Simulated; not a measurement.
**Single-point calculation, with input and output: MgO**

- system: MgO (Fm-3m, 2 atoms in the cell)
- method: DFT, LDA, plane waves, PAW, no spin polarisation

The structure derives from an entry of the Crystallography Open Database. Figures and captions count atoms from 1; the log counts them from 0 in places.

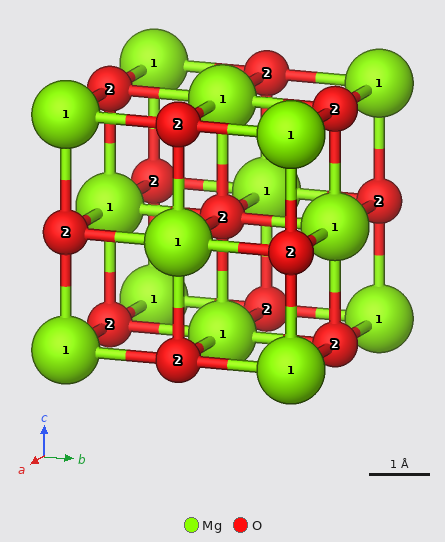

**Figure 1.** The structure as given in the input (ball-and-stick view of the cell 4 times as large as that of the calculation, set on its symmetry axes, seen slightly off an axis; atoms are numbered from 1 in the order of the input). Near neighbours in the crystal (not all of them lie inside the picture): Mg has 6 O at 2.05 Å; O has 6 Mg at 2.05 Å.

Input file
```yaml
crystal:
  lattice:
    - [0.0, 2.0470579066, 2.0470579066]
    - [2.0470579066, 0.0, 2.0470579066]
    - [2.0470579066, 2.0470579066, 0.0]
  atoms:
    - { symbol: Mg, position: [0.0, 0.0, 0.0] }
    - { symbol: O, position: [0.5, 0.5, 0.5] }
basis:
  ecutwfc: 420
  xc_grid: 1
  ecutrho_ratio: 9
kpoints:
  mp_grid: { grid: [10, 10, 10] }
hamiltonian:
  xc: lda
scf:
  occupations: { method: fixed }
output:
  forces: true
  eigenvalues: true
  stress: true
```

Command:
```bash
dft run input.yaml --threads 1 --pin off --max-ram 3072MiB --backend cpu --events-out ev --progress --plain --runs-dir out
```

Log
```
Engine: dft, x86_64-unknown-linux-gnu
Pseudopotentials: kind: paw
Pseudopotential: Mg, paw, valence charge 10, recommended cutoff 420 eV (normal), Mg.paw
Pseudopotential: O, paw, valence charge 6, recommended cutoff 420 eV (normal), O.paw
Functional definition: SPW92
  exchange = slater_x
  correlation = pw_c
Crystal: 2 atoms, lattice volume = 17.156 Å³
Basis set: ecut = 420 eV, 331 PW (Γ)
Bands: 12, of which v1, the nominal top of the filled ones, is band 8 counted from 1 (7 counted from 0)
Symmetry: 48 space group operations
Space group: Fm-3m (ITA 225), of the structure as read, at distance tolerance 2.6e-5 Å
k-points: 47 of 1000
Non-local potential: Mg, projectors of the file, l = 0: 3, l = 1: 2, l = 2: 1
Non-local potential: O, projectors of the file, l = 0: 2, l = 1: 2, l = 2: 1
PAW form: soft (Blöchl's): semilocal exchange-correlation on the pseudo side does not see the compensation charge
PAW frozen core: Mg, regenerated for the run's functional, and the local potential with it (the file was generated under x = pbe(κ = 0.804, μ = 0.2195149727645171), c = pbe(β = 0.06672455060314922))
PAW frozen core: O, regenerated for the run's functional, and the local potential with it (the file was generated under x = pbe(κ = 0.804, μ = 0.2195149727645171), c = pbe(β = 0.06672455060314922))
PAW one-centre angular grid: Mg, 110 points (default); XC on 64 Gauss nodes
PAW one-centre angular grid: O, 110 points (default); XC on 64 Gauss nodes
Initial density: superposition of atomic densities (neutral atoms: chi_scale 0, normalization atom), corrected by the library's trained network
Initial wavefunctions: pseudopotential atomic-orbital guess
Functional: x = slater, c = lda
SCF iter   1: F=—  HF=-2460.062026 eV  |F-HF|=—  |Δ(HF+E_count)|=         —  Δρ=1.89e-2  dr2=4.75e-2  ethr=1.77e-3  ⟨swp⟩=4.7  Hψ=2973  notcnv=0  defer=81
preconditioner: auto → none  [insulator: Δε(μ)=5.377 eV  Ē_g=19.098 eV  n_scr=8 (ndim 8)  ℏωp=25.4 eV  f_vac=0.000  ε∞_Penn≈2.8]
SCF iter   2: F=—  HF=-2460.046054 eV  |F-HF|=—  |Δ(HF+E_count)|=   1.60e-2  Δρ=8.88e-3  dr2=6.65e-3  ethr=2.97e-4  ⟨swp⟩=2.6  Hψ=1190  notcnv=0  defer=91
SCF iter   3: F=—  HF=-2460.043514 eV  |F-HF|=—  |Δ(HF+E_count)|=   2.54e-3  Δρ=1.99e-3  dr2=3.72e-4  ethr=4.16e-5  ⟨swp⟩=2.0  Hψ=833  notcnv=0  defer=92
SCF iter   4: F=—  HF=-2460.043310 eV  |F-HF|=—  |Δ(HF+E_count)|=   2.04e-4  Δρ=4.54e-4  dr2=1.52e-5  ethr=2.32e-6  ⟨swp⟩=2.3  Hψ=931  notcnv=0  defer=81
SCF iter   5: F=—  HF=-2460.043303 eV  |F-HF|=—  |Δ(HF+E_count)|=   7.38e-6  Δρ=3.40e-5  dr2=1.04e-7  ethr=9.50e-8  ⟨swp⟩=2.0  Hψ=760  notcnv=0
SCF iter   6: F=-2460.043303 eV  HF=-2460.043303 eV  |F-HF|=1.11e-10  |Δ(HF+E_count)|=   5.35e-8  Δρ=2.33e-6  dr2=4.64e-10  ethr=6.25e-10  ⟨swp⟩=5.6  Hψ=2427  notcnv=0
SCF 1 converged in 6 iterations: F = -2460.043303 eV  dr2 = 4.64e-10
  greatest PAW one-centre occupation: 1.001 electrons in one spin orbital (limit 2), on the Mg atom at site 0 (counted from 0), in its partial waves of l = 1
```

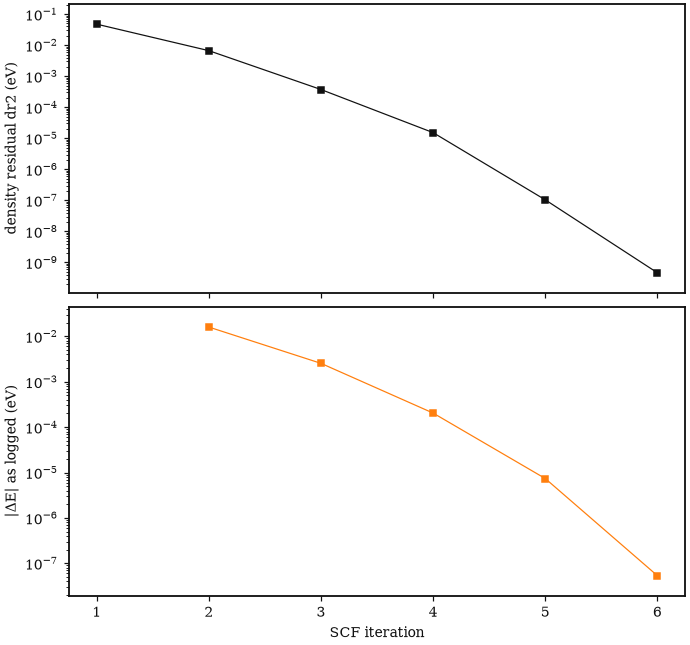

**Figure 2.** Convergence of the self-consistent field: density residual dr2 and size of the energy change against the SCF iteration. The residual falls at every step.

```
SCF converged after 6 iterations
Free energy (F): -2460.043303 eV
Harris-Foulkes:  -2460.043303 eV  (|F-HF|=1.11e-10)
Internal energy: -2460.043303 eV  (E = F + TS)
E sigma→0 (E₀):  -2460.043303 eV
Fermi energy:    8.867958 eV
--- Per-component energies (eV) ---
  E_band       = -277.346670
  E_kinetic    = 257.266918
  E_local      = -1547.147043  (includes V_loc(G=0)·N_el)
  E_nonlocal   = 145.747565
  E_hartree    = 532.795204
  E_xc         = -104.533023
  E_vxc        = -134.939387  (∫ρ·V_xc dr)
  E_paw        = -417.908682  (= ΣΔE_a)
  E_vpaw       = -63.865268  (= ΣTr[D̂ρ^β])
  E_aug_tail   = 0.000037  (compensation charges beyond the density's cutoff)
  E_ewald      = -1326.511680
  E_core_change = 0.247401  (= ΣΔE_core)
  E_smearing   = -0.000000  (= −TS)
  E_closure    = 0.000000  (closes the sum)
  Σ components = -2460.043303   (vs F -2460.043303, Δ=0.00e0)
--- Forces (eV/Å), atoms counted from 1 ---
  atom   1  Mg    -0.00000000     0.00000000    -0.00000000
  atom   2  O      0.00000000    -0.00000000     0.00000000
  max |Σ_I F_I| component: 1.84e-29 eV/Å
--- Stress (GPa, compression-positive) ---
        8.991158       0.000000       0.000000
        0.000000       8.991158       0.000000
       -0.000000      -0.000000       8.991158
  P = ⅓ Tr σ = 8.9912 GPa (89.912 kbar)
--- Band table (eV; the first three rows and the last of 47) ---
  k-point 0: bands = ["-62.3410", "-29.7284", "-29.7284", "-29.7284", "-8.5986", "8.8680", "8.8680", "8.8680", "14.3993", "24.8789", "24.8789", "24.8789"]
  k-point 1: bands = ["-62.3396", "-29.7408", "-29.7295", "-29.7295", "-8.4669", "8.1934", "8.7885", "8.7885", "15.0110", "23.6235", "25.1487", "25.1487"]
  k-point 2: bands = ["-62.3360", "-29.7729", "-29.7326", "-29.7326", "-8.1030", "6.7730", "8.5877", "8.5877", "16.1690", "22.1572", "25.7314", "25.7314"]
  k-point 46: bands = ["-62.3220", "-29.8126", "-29.7924", "-29.7729", "-6.6388", "5.1933", "6.0692", "6.9453", "20.1153", "21.4664", "21.5612", "25.6968"]
```

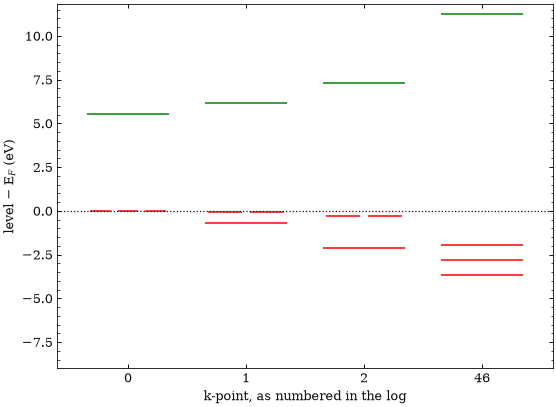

**Figure 3.** Kohn–Sham levels near the Fermi level (dotted) at the few k-points that the log prints; levels within 0.02 eV of each other stand side by side. Among these points the highest filled and lowest empty levels are 5.53 eV apart, which is the gap on the mesh.

Summary

```json
{"quantity": "outcome", "value": "converged"}
{"quantity": "space group (tolerance 0.01 Å)", "value": "Fm-3m (225)"}
{"quantity": "electrons treated", "value": "16"}
{"quantity": "free energy", "value": "−2460.0433 eV"}
{"quantity": "Fermi energy", "value": "8.868 eV"}
{"quantity": "gap on the k-point mesh", "value": "5.53 eV"}
{"quantity": "pressure", "value": "8.99 GPa"}
{"quantity": "largest force (length of the vector)", "value": "under 0.001 eV/Å"}
{"quantity": "hardware", "value": "1 thread of Intel Xeon (Sapphire Rapids), 32 GiB of memory available, shared host"}
{"quantity": "wall time", "value": "0.6 s"}
{"quantity": "peak memory", "value": "0.32 GiB"}
```

Remarks

Settings chosen away from the usual ones: basis.xc_grid set to 1; basis.ecutrho_ratio set to 9. The cell is under a pressure of 9.0 GPa at this level, so it is not at its equilibrium volume.
